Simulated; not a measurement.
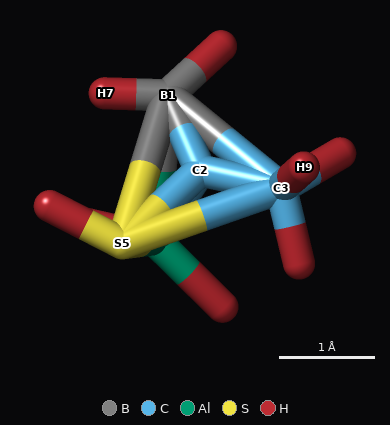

Figure 1. The structure as given in the input (stick view, seen at a tilt; atoms are numbered from 1 in the order of the input). Sticks mark near contacts.

## Single-point calculation of C$_{2}$H$_{8}$AlBS

System: C$_{2}$H$_{8}$AlBS.
Method: RKS r2SCAN0-d3bjatm/6-31G.

Some settings of this run were made unusual or wrong on purpose. The geometry was changed on purpose from one at this level: PBE0-D4/def2-TZVP. Figures and captions count atoms from 1; the log counts them from 0 in places.

### Input
```yaml
crystal:
  periodic: [false, false, false]
  atoms:
    - {symbol: B, position_ang: [0.161607, 0.422990, 0.925642]}
    - {symbol: C, position_ang: [-0.031266, 0.314583, -0.061854]}
    - {symbol: C, position_ang: [-0.826464, 0.380388, -0.487644]}
    - {symbol: Al, position_ang: [0.440492, -0.909021, 0.106266]}
    - {symbol: S, position_ang: [0.912121, 0.150624, -0.791169]}
    - {symbol: H, position_ang: [-0.488557, 0.494803, 1.449646]}
    - {symbol: H, position_ang: [0.813748, 0.440125, 1.043086]}
    - {symbol: H, position_ang: [-1.525243, 0.298442, -0.044483]}
    - {symbol: H, position_ang: [-1.020983, 1.046919, -0.807453]}
    - {symbol: H, position_ang: [-0.925125, -0.180647, -1.078171]}
    - {symbol: H, position_ang: [1.101495, -1.158173, 0.647203]}
    - {symbol: H, position_ang: [-0.204418, -1.496730, -0.435094]}
    - {symbol: H, position_ang: [1.618878, 0.397913, -0.371826]}
basis:
  gaussian: {orbitals: 6-31G}
hamiltonian: {xc: {name: r2SCAN0}, dispersion: d3bjatm}
output: {forces: true}
```

Run on 4 threads of Arm Neoverse V1, 23 GiB of memory available, shared host.

Run as:
```bash
dft run in.yaml --threads 4 --pin off --events-out ev --progress --plain --max-ram 10444MiB
```

### What the program printed
```
Functional definition: r2SCAN0
  name "r2SCAN0"
  cite "Bursch, Neugebauer, Ehlert & Grimme, J. Chem. Phys. 156, 134105 (2022) doi:10.1063/5.0086040"
  cite "Furness, Kaplan, Ning, Perdew & Sun, J. Phys. Chem. Lett. 11, 8208 (2020) doi:10.1021/acs.jpclett.0c02405"
  cite "Furness, Kaplan, Ning, Perdew & Sun, J. Phys. Chem. Lett. 11, 9248 (2020) doi:10.1021/acs.jpclett.0c03077"
  parent r2scan
  parameter a = 0.25
  parameter k0 = 0.174
  parameter k1 = 0.065
  parameter a1 = 4.9479
  exchange = (1 - a)*r2scan_x(k0 = k0, k1 = k1, a1 = a1) + a*exact_x
  correlation = r2scan_c
917 factors; integrals over basis functions are off by at most 1.0e-4 eV
mean field evaluation 1: about -20165.9245 eV, gradient 1.1e2 eV
mean field evaluation 2: about -20130.0932 eV, gradient 1.7e2 eV
mean field evaluation 4: about -20191.3861 eV, gradient 2.9e0 eV
mean field evaluation 8: about -20191.9683 eV, gradient 2.0e-1 eV
mean field evaluation 16: about -20191.9684 eV, gradient 1.5e-5 eV
mean field -20191.96841871 eV, -742.0411527797 hartree, gradient 1.5e-5 eV, S^2 0.000000; 0 other end points of the search recorded, 0 dependent functions left out
the calculation of the forces begins
reference -20191.96842953 eV, -742.0411531776 hartree; 27, 27 occupied and 42, 42 virtual orbitals, 917 factors
Total energy: -20192.09454216 eV, -742.0457877311 hartree
Atom 0 at     0.161607     0.422990     0.925642 Å, force   -33.330256    11.640074    34.743120 eV/Å
Atom 1 at    -0.031266     0.314583    -0.061854 Å, force    29.121474    24.353302    27.398674 eV/Å
Atom 2 at    -0.826464     0.380388    -0.487644 Å, force   -77.104886    -1.276775   -32.900059 eV/Å
Atom 3 at     0.440492    -0.909021     0.106266 Å, force   -19.732998   -50.119372    15.285510 eV/Å
Atom 4 at     0.912121     0.150624    -0.791169 Å, force    24.920969    14.174602   -96.284363 eV/Å
Atom 5 at    -0.488557     0.494803     1.449646 Å, force   -15.868552     2.408330    14.831556 eV/Å
Atom 6 at     0.813748     0.440125     1.043086 Å, force    57.504543     3.213417    16.136904 eV/Å
Atom 7 at    -1.525243     0.298442    -0.044483 Å, force   -16.780529    -2.163621     9.929247 eV/Å
Atom 8 at    -1.020983     1.046919    -0.807453 Å, force    -7.758642    26.815004   -13.697472 eV/Å
Atom 9 at    -0.925125    -0.180647    -1.078171 Å, force    -5.936457   -12.836228   -16.887384 eV/Å
Atom 10 at     1.101495    -1.158173     0.647203 Å, force    35.574232   -15.242958    29.124415 eV/Å
Atom 11 at    -0.204418    -1.496730    -0.435094 Å, force   -16.881804   -17.218003   -12.863605 eV/Å
Atom 12 at     1.618878     0.397913    -0.371826 Å, force    46.272906    16.252227    25.183457 eV/Å
Dipole moment:     0.136543     0.244734    -0.241103 e Å
```

### Outcome

```csv
quantity,value
outcome,converged
total energy,−20192.0945 eV
mean-field energy,−20191.9684 eV
dispersion energy,−0.1261 eV
SCF solution under orbital rotations,stable
largest force (length of the vector),100.462 eV/Å
dipole moment,1.78 D
wall time,2.7 s (CPU time 9 s)
peak memory,0.19 GiB
```

### What went wrong

This input holds a deliberate fault: squeeze. The run converged all the same; its numbers are those of the faulty input and shouldn't be used.
